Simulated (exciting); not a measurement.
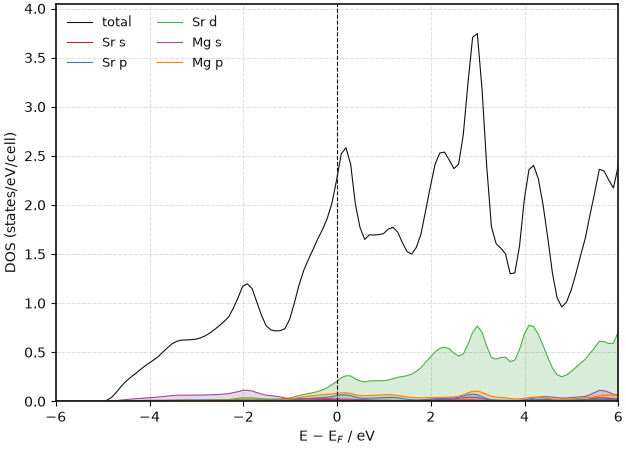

Density of states. Energies are counted from the Fermi level. The partial curves are projected inside the muffin-tin spheres; the rest of the total lies in parts that aren't drawn and between the spheres.

System: SrMg, space group R-3m, 2 atoms in the primitive cell.

```cif
data_structure
_symmetry_space_group_name_H-M 'R-3m:H'
_symmetry_Int_Tables_number 166
_cell_length_a 3.9717
_cell_length_b 3.9717
_cell_length_c 16.1131
_cell_angle_alpha 90.000
_cell_angle_beta 90.000
_cell_angle_gamma 120.000
_cell_volume 220.12
loop_
_atom_site_label
_atom_site_type_symbol
_atom_site_symmetry_multiplicity
_atom_site_Wyckoff_symbol
_atom_site_fract_x
_atom_site_fract_y
_atom_site_fract_z
_atom_site_occupancy
Sr1 Sr 3 b 0.66667 0.33333 0.83333 1
Mg1 Mg 3 a 0.00000 0.00000 0.00000 1
```

Method: PBEsol, all-electron LAPW+lo, shipped species files, valence relativity iora*, no spin polarisation, no spin-orbit coupling, 8×8×8 k mesh in the self-consistent step, Methfessel-Paxton smearing of 0.1 eV (exciting).

Q: Metal or insulator, and how many states lie at the Fermi level?

A: It is a metal. The density of states at the Fermi level is about 2.2 per eV and cell (mean within 0.25 eV), or 1.1 per atom.

The density of states comes from the program's own step for it, whose mesh and broadening can differ from those of the self-consistent step. The cell comes from a database of computed structures, and whether it is the stable form of this composition wasn't checked.

Timing: the exciting run behind this (2 atoms in its input) needed 7.1 min on one thread of Arm Neoverse V2. Command: `OMP_NUM_THREADS=1 exciting_smp`. The host was shared with other jobs.
